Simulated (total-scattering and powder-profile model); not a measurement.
# Ripples and resolution in the pair distribution function of Mn₂Mo₃O₈

Mn₂Mo₃O₈ (space group P6₃mc, No. 186), a = 5.800 Å and c = 10.242 Å. G(r) was computed from the structure for X-rays, with the data cut at Q = 12 and 16 Å⁻¹.

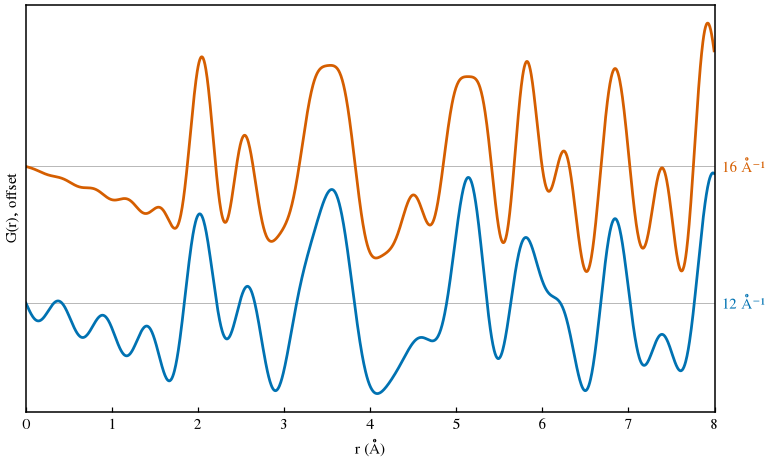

Two distances can be told apart only if they differ by about π/Q_max, which is 0.26 Å at 12 Å⁻¹ and 0.20 Å at 16 Å⁻¹. The cut also leaves ripples around every peak, with a period of about 2π/Q_max, 0.52 Å in the lowest curve. They are no distances, though they look like small peaks.
